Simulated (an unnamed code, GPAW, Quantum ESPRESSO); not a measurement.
# Angle-resolved view of the (100) face of bcc K (4-atom slab), part 3 of 7

How far below the vacuum do the levels of the (100) face of bcc K (4-atom slab) lie, and where along the normal do they sit?

unnamed code, Quantum ESPRESSO 7.5 and GPAW 26.7.0; DFT, LDA, plane-wave PAW, default files, scalar-relativistic (the session's first sound run).

So far, work function, upper face (eV): step 3 (relaxation) 2.42; step 4 (layer-resolved bands, DOS and potential) 2.39.

### Step 5. The same cell in Quantum ESPRESSO

This step: DFT, LDA, plane waves, ultrasoft GBRV pseudopotentials, scalar-relativistic (Quantum ESPRESSO 7.5).

The main run's cell is run in Quantum ESPRESSO, with other potentials, to see which digits hang on the program.

Contents of scf.in:

```
&control
  calculation = 'scf'
  prefix = 'pes'
  outdir = './tmp'
  pseudo_dir = './pp'
  tprnfor = .true.
/
&system
  ibrav = 0
  nat = 4
  ntyp = 1
  ecutwfc = 40.0
  ecutrho = 200.0
  occupations = 'smearing'
  nbnd = 35
  smearing = 'fd'
  degauss = 0.00367
/
&electrons
  conv_thr = 2.4e-08
  mixing_beta = 0.3
  electron_maxstep = 120
  mixing_mode = 'local-TF'
/
ATOMIC_SPECIES
K 39.0983 k_lda_v1.4.uspp.F.UPF
CELL_PARAMETERS angstrom
 5.225000000 0.000000000 0.000000000
 0.000000000 5.225000000 0.000000000
 0.000000000 0.000000000 20.837500000
ATOMIC_POSITIONS crystal
K 1.000000000 1.000000000 0.677778210
K 0.500000000 0.500000000 0.562687463
K 1.000000000 1.000000000 0.437312537
K 0.500000000 0.500000000 0.322221790
K_POINTS automatic
8 8 1 0 0 0
```

Run with:

```bash
OMP_NUM_THREADS=1 mpirun -n 4 pw.x -nk 4 -in scf.in > scf.out
```

What it wrote:

```text
Program PWSCF v.7.5 starts

     This program is part of the open-source Quantum ESPRESSO suite
     for quantum simulation of materials; please cite
         "P. Giannozzi et al., J. Phys.:Condens. Matter 21 395502 (2009);
         "P. Giannozzi et al., J. Phys.:Condens. Matter 29 465901 (2017);
         "P. Giannozzi et al., J. Chem. Phys. 152 154105 (2020);
          URL
     in publications or presentations arising from this work. More details at

     Parallel version (MPI & OpenMP), running on       4 processor cores
     Number of MPI processes:                 4
     Threads/MPI process:                     1

     MPI processes distributed on     1 nodes
     197196 MiB available memory on the printing compute node when the environment starts

     Current dimensions of program PWSCF are:
     Max number of different atomic species (ntypx) = 10
     Max number of k-points (npk) =  40000
     Max angular momentum in pseudopotentials (lmaxx) =  4
     Message from routine setup:
     using ibrav=0 with symmetry is DISCOURAGED, use correct ibrav instead

     K-points division:     npool     =       4
     Subspace diagonalization in iterative solution of the eigenvalue problem:
     a serial algorithm will be used

     G-vector sticks info
     --------------------
     sticks:   dense  smooth     PW     G-vecs:    dense   smooth      PW
     Sum        1565    1237    357               183405   131027   20161

     Using Slab Decomposition

     bravais-lattice index     =            0
     lattice parameter (alat)  =       9.8738  a.u.
     unit-cell volume          =    3838.9708 (a.u.)^3
     number of atoms/cell      =            4
     number of atomic types    =            1
     number of electrons       =        36.00
     number of Kohn-Sham states=           35
     kinetic-energy cutoff     =      40.0000  Ry
     charge density cutoff     =     200.0000  Ry
     scf convergence threshold =      2.4E-08
     mixing beta               =       0.3000
     number of iterations used =            8  local-TF  mixing
     Exchange-correlation=  SLA  PZ   NOGX NOGC
                           (   1   1   0   0   0   0   0)

     celldm(1)=   9.873819  celldm(2)=   0.000000  celldm(3)=   0.000000
     celldm(4)=   0.000000  celldm(5)=   0.000000  celldm(6)=   0.000000

     crystal axes: (cart. coord. in units of alat)
               a(1) = (   1.000000   0.000000   0.000000 )
               a(2) = (   0.000000   1.000000   0.000000 )
               a(3) = (   0.000000   0.000000   3.988038 )

     reciprocal axes: (cart. coord. in units 2 pi/alat)
               b(1) = (  1.000000  0.000000  0.000000 )
               b(2) = (  0.000000  1.000000  0.000000 )
               b(3) = (  0.000000  0.000000  0.250750 )

     PseudoPot. # 1 for K  read from file:
     ./pp/k_lda_v1.4.uspp.F.UPF
     Pseudo is Ultrasoft + core correction, Zval =  9.0
     Generated by new atomic code, or converted to UPF format
     Using radial grid of  841 points,  6 beta functions with:
                l(1) =   0
                l(2) =   0
                l(3) =   1
                l(4) =   1
                l(5) =   2
                l(6) =   2
     Q(r) pseudized with  6 coefficients,  rinner =    1.500   1.500   1.500
                                                       1.500   1.500

     atomic species   valence    mass     pseudopotential
     K                 9.00    39.09830     K ( 1.00)

     16 Sym. Ops., with inversion, found ( 8 have fractional translation)

   Cartesian axes

     site n.     atom                  positions (alat units)
         1        K      tau(   1) = (   1.0000000   1.0000000   2.7030054  )
         2        K      tau(   2) = (   0.5000000   0.5000000   2.2440191  )
         3        K      tau(   3) = (   1.0000000   1.0000000   1.7440191  )
         4        K      tau(   4) = (   0.5000000   0.5000000   1.2850328  )

     number of k points=    15  Fermi-Dirac smearing, width (Ry)=  0.0037
                       cart. coord. in units 2pi/alat
        k(    1) = (   0.0000000   0.0000000   0.0000000), wk =   0.0312500
        k(    2) = (   0.0000000   0.1250000   0.0000000), wk =   0.1250000
        k(    3) = (   0.0000000   0.2500000   0.0000000), wk =   0.1250000
        k(    4) = (   0.0000000   0.3750000   0.0000000), wk =   0.1250000
        k(    5) = (   0.0000000  -0.5000000   0.0000000), wk =   0.0625000
        k(    6) = (   0.1250000   0.1250000   0.0000000), wk =   0.1250000
        k(    7) = (   0.1250000   0.2500000   0.0000000), wk =   0.2500000
        k(    8) = (   0.1250000   0.3750000   0.0000000), wk =   0.2500000
        k(    9) = (   0.1250000  -0.5000000   0.0000000), wk =   0.1250000
        k(   10) = (   0.2500000   0.2500000   0.0000000), wk =   0.1250000
        k(   11) = (   0.2500000   0.3750000   0.0000000), wk =   0.2500000
        k(   12) = (   0.2500000  -0.5000000   0.0000000), wk =   0.1250000
        k(   13) = (   0.3750000   0.3750000   0.0000000), wk =   0.1250000
        k(   14) = (   0.3750000  -0.5000000   0.0000000), wk =   0.1250000
        k(   15) = (  -0.5000000  -0.5000000   0.0000000), wk =   0.0312500

     Dense  grid:   183405 G-vectors     FFT dimensions: (  48,  48, 180)

     Smooth grid:   131027 G-vectors     FFT dimensions: (  40,  40, 160)

     Initial potential from superposition of free atoms

     starting charge      33.9888, renormalised to      36.0000

     negative rho (up, down):  1.642E-04 0.000E+00
     Starting wfcs are   32 randomized atomic wfcs +    3 random wfcs

     Self-consistent Calculation

     iteration #  1     ecut=    40.00 Ry     beta= 0.30
     Davidson diagonalization with overlap
     ethr =  1.00E-02,  avg # of iterations = 10.4

     negative rho (up, down):  4.462E-03 0.000E+00

     total energy              =    -228.08287866 Ry
     estimated scf accuracy    <       0.93051190 Ry

     iteration #  2     ecut=    40.00 Ry     beta= 0.30
     Davidson diagonalization with overlap
     ethr =  2.58E-03,  avg # of iterations =  1.3

     negative rho (up, down):  3.177E-02 0.000E+00

     total energy              =    -227.67582636 Ry
     estimated scf accuracy    <       0.63000453 Ry

     iteration #  3     ecut=    40.00 Ry     beta= 0.30
[...]
negative rho (up, down):  1.224E-03 0.000E+00

     total energy              =    -227.80897258 Ry
     estimated scf accuracy    <       0.00159035 Ry

     iteration # 10     ecut=    40.00 Ry     beta= 0.30
     Davidson diagonalization with overlap
     ethr =  8.96E-07,  avg # of iterations =  3.5

     negative rho (up, down):  6.821E-04 0.000E+00

     total energy              =    -227.80886441 Ry
     estimated scf accuracy    <       0.00051462 Ry

     iteration # 11     ecut=    40.00 Ry     beta= 0.30
     Davidson diagonalization with overlap
     ethr =  8.96E-07,  avg # of iterations =  2.4

     negative rho (up, down):  6.258E-08 0.000E+00

     total energy              =    -227.80876619 Ry
     estimated scf accuracy    <       0.00019530 Ry

     iteration # 12     ecut=    40.00 Ry     beta= 0.30
     Davidson diagonalization with overlap
     ethr =  5.42E-07,  avg # of iterations =  2.7

     total energy              =    -227.80879749 Ry
     estimated scf accuracy    <       0.00000862 Ry

     iteration # 13     ecut=    40.00 Ry     beta= 0.30
     Davidson diagonalization with overlap
     ethr =  2.39E-08,  avg # of iterations =  5.1

     total energy              =    -227.80881329 Ry
     estimated scf accuracy    <       0.00000343 Ry

     iteration # 14     ecut=    40.00 Ry     beta= 0.30
     Davidson diagonalization with overlap
     ethr =  9.52E-09,  avg # of iterations =  1.5

     total energy              =    -227.80881315 Ry
     estimated scf accuracy    <       0.00000083 Ry

     iteration # 15     ecut=    40.00 Ry     beta= 0.30
     Davidson diagonalization with overlap
     ethr =  2.29E-09,  avg # of iterations =  4.3

     total energy              =    -227.80881341 Ry
     estimated scf accuracy    <       0.00000056 Ry

     iteration # 16     ecut=    40.00 Ry     beta= 0.30
     Davidson diagonalization with overlap
     ethr =  1.56E-09,  avg # of iterations =  2.0

     total energy              =    -227.80881359 Ry
     estimated scf accuracy    <       0.00000018 Ry

     iteration # 17     ecut=    40.00 Ry     beta= 0.30
     Davidson diagonalization with overlap
     ethr =  5.10E-10,  avg # of iterations =  1.9

     total energy              =    -227.80881356 Ry
     estimated scf accuracy    <       0.00000006 Ry

     iteration # 18     ecut=    40.00 Ry     beta= 0.30
     Davidson diagonalization with overlap
     ethr =  1.62E-10,  avg # of iterations =  4.1

     End of self-consistent calculation

          k = 0.0000 0.0000 0.0000 ( 16343 PWs)   bands (ev):

   -32.4368 -32.4368 -32.1224 -32.1178 -16.1102 -16.1096 -16.0878 -16.0878
   -16.0874 -16.0874 -15.8077 -15.7953 -15.7953 -15.7790 -15.7679 -15.7679
    -2.3156  -1.5917  -0.5346   0.4423   1.2177   1.4548   1.6998   2.0062
     2.4713   3.1011   3.1011   3.1205   3.2241   3.2241   3.4385   3.6269
     3.6269   3.9486   4.1696

          k = 0.0000 0.1250 0.0000 ( 16350 PWs)   bands (ev):

   -32.4367 -32.4367 -32.1222 -32.1180 -16.1102 -16.1095 -16.0895 -16.0895
   -16.0875 -16.0873 -15.8075 -15.7990 -15.7945 -15.7768 -15.7692 -15.7689
    -2.2165  -1.4975  -0.4503   0.5176   1.2664   1.2939   1.7468   1.8006
     2.5324   2.6862   3.0276   3.0551   3.1562   3.1767   3.4836   3.5165
     3.7082   3.7368   3.8014

          k = 0.0000 0.2500 0.0000 ( 16358 PWs)   bands (ev):

   -32.4366 -32.4366 -32.1216 -32.1184 -16.1103 -16.1094 -16.0941 -16.0940
   -16.0867 -16.0865 -15.8080 -15.8055 -15.7916 -15.7738 -15.7719 -15.7719
    -1.9243  -1.2206  -0.2042   0.6584   0.7440   1.2330   1.5171   1.9550
     2.0810   2.7022   2.8235   2.9550   3.0156   3.1270   3.3230   3.3324
     3.4218   3.4892   4.1193

          k = 0.0000 0.3750 0.0000 ( 16420 PWs)   bands (ev):

   -32.4365 -32.4365 -32.1208 -32.1190 -16.1103 -16.1099 -16.0986 -16.0985
   -16.0861 -16.0859 -15.8104 -15.8099 -15.7874 -15.7766 -15.7733 -15.7727
    -1.4545  -0.7783  -0.0993   0.1555   0.5647   1.0819   1.4168   1.8646
     2.1565   2.2845   2.8688   2.8952   2.9456   3.0204   3.2096   3.2928
     3.4877   3.5936   4.0681

          k = 0.0000-0.5000 0.0000 ( 16400 PWs)   bands (ev):

[...]
3.5134   3.5135   4.1502

          k = 0.1250 0.1250 0.0000 ( 16330 PWs)   bands (ev):

[...]
3.7867   3.8266   3.9212

          k = 0.1250 0.2500 0.0000 ( 16391 PWs)   bands (ev):

[...]
3.7249   3.7250   4.0884

          k = 0.1250 0.3750 0.0000 ( 16438 PWs)   bands (ev):

[...]
3.5935   3.8255   4.1566

          k = 0.1250-0.5000 0.0000 ( 16428 PWs)   bands (ev):

[...]
3.5385   3.5386   4.1190

          k = 0.2500 0.2500 0.0000 ( 16420 PWs)   bands (ev):

[...]
3.5952   3.6445   4.3056

          k = 0.2500 0.3750 0.0000 ( 16430 PWs)   bands (ev):

[...]
3.4510   3.5682   4.2755

          k = 0.2500-0.5000 0.0000 ( 16430 PWs)   bands (ev):

[...]
3.6456   3.6459   3.9283

          k = 0.3750 0.3750 0.0000 ( 16388 PWs)   bands (ev):

[...]
3.4806   3.6068   4.0302

          k = 0.3750-0.5000 0.0000 ( 16422 PWs)   bands (ev):

   -32.4363 -32.4363 -32.1196 -32.1196 -16.1077 -16.1077 -16.0996 -16.0996
   -16.0973 -16.0973 -15.8110 -15.8110 -15.7910 -15.7910 -15.7721 -15.7721
    -0.1013  -0.1013   0.5400   0.5400   1.0276   1.0276   1.3318   1.3318
     1.6362   1.6362   2.2009   2.2009   2.5772   2.5772   2.9395   2.9396
     3.7778   3.7779   3.8654

          k =-0.5000-0.5000 0.0000 ( 16404 PWs)   bands (ev):

   -32.4362 -32.4362 -32.1196 -32.1196 -16.1070 -16.1070 -16.0996 -16.0996
   -16.0992 -16.0992 -15.8111 -15.8111 -15.7917 -15.7917 -15.7724 -15.7724
     0.3121   0.3121   0.5363   0.5363   0.9865   0.9865   1.0479   1.0479
     1.7043   1.7043   2.3566   2.3566   2.3792   2.3792   2.7903   2.7903
     3.5414   3.5417   4.0582

     the Fermi energy is    -0.2284 ev

!    total energy              =    -227.80881359 Ry
     estimated scf accuracy    <          2.5E-09 Ry
     smearing contrib. (-TS)   =      -0.00189221 Ry
     internal energy E=F+TS    =    -227.80692138 Ry

     The total energy is F=E-TS. E is the sum of the following terms:
     one-electron contribution =    -460.84831719 Ry
     hartree contribution      =     228.83003757 Ry
     xc contribution           =     -35.07839877 Ry
     ewald contribution        =      39.28975700 Ry

     convergence has been achieved in  18 iterations

     Forces acting on atoms (cartesian axes, Ry/au):

     atom    1 type  1   force =     0.00000000    0.00000000    0.00013278
     atom    2 type  1   force =     0.00000000    0.00000000   -0.00216441
     atom    3 type  1   force =     0.00000000    0.00000000    0.00216441
     atom    4 type  1   force =     0.00000000    0.00000000   -0.00013278

     Total force =     0.003067     Total SCF correction =     0.000014

     XML data file, charge density, pseudopotentials, collected wavefunctions

     Called by init_run:

     Called by electrons:

     Called by c_bands:

     Called by *egterg:

     Called by h_psi:

     General routines

     Parallel routines

=------------------------------------------------------------------------------=
   JOB DONE.
=------------------------------------------------------------------------------=
```

Numbers from this step:

```
free energy  : -3099.4968 eV
Fermi energy : -0.2284 eV
```

### Step 6. Quantum ESPRESSO: planar potential

pp.x writes the bare plus Hartree potential and average.x takes its planar mean, whose flat part in the vacuum is the vacuum level.

Contents of pp.in:

```
&inputpp
  prefix = 'pes'
  outdir = './tmp'
  filplot = 'v.dat'
  plot_num = 11
/
```

Contents of average.in:

```
1
v.dat
1.0
400
3
3.779
```

Run with:

```bash
OMP_NUM_THREADS=1 pp.x -in pp.in > pp.out
OMP_NUM_THREADS=1 average.x < average.in > average.out
```

What it wrote:

```text
[banner, memory and clock lines left out]
Program POST-PROC v.7.5 starts

          URL

     ./tmp/pes.save/

     IMPORTANT: XC functional enforced from input :
     Exchange-correlation= PZ
                           (   1   1   0   0   0   0   0)
     Any further DFT definition will be discarded
     Please, verify this is what you really want

     G-vector sticks info

     Calling punch_plot, plot_num =  11
     Writing data to file  v.dat
     Message from routine chdens:
     namelist plot not found or invalid, exiting
```

Numbers from this step:

```yaml
work_function_upper_face: 2.396 eV
work_function_lower_face: 2.396 eV
```

The planar mean, electrostatic potential oscillates, so the rows of the table below give means over windows of 2 Å about each position, cut where the curve ends. Its maxima inside the range that stand out by 2 % of the span (Å: eV): 7.9: 0.729, 10.4: 1.07, 12.9: 0.729. Its minima: 6.7: -4.85, 9.1: -4.66, 11.7: -4.66, 14.1: -4.85.

From the Fermi level. Planar mean, electrostatic potential against z; means over each step:

| z (Å) | planar mean, electrostatic potential (eV) |
| --- | --- |
| 0 | 2.40 |
| 2 | 2.39 |
| 4 | 2.22 |
| 6 | -0.994 |
| 8 | -0.843 |
| 10 | -0.737 |
| 12 | -1.73 |
| 14 | -1.88 |
| 16 | 1.83 |
| 18 | 2.37 |
| 20 | 2.39 |

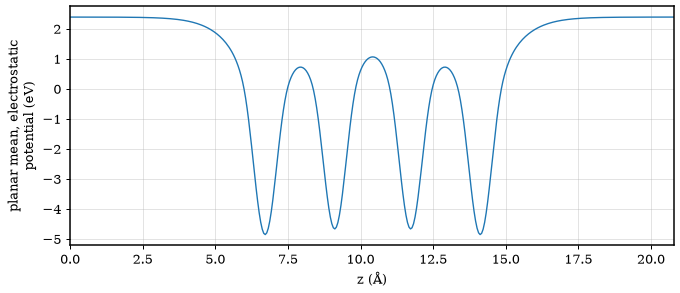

Planar mean, electrostatic potential, plotted against z.

(Continued in part 4 of 7.)

[Logs are printed without paths, hosts, clocks, repeated set-up lines and the standing remarks that a program may print on its own settings, such as how far it seeks lower states.]

[Hosts, paths, dates, database ids (printed as entryN), source tags and the programs' standing remarks are cut or masked in the printed files.]

[Maps of the electrostatic potential energy from the unnamed code leave out the sawtooth potential of an applied field or a dipole correction, so their vacuum need not be flat; work functions include it.]
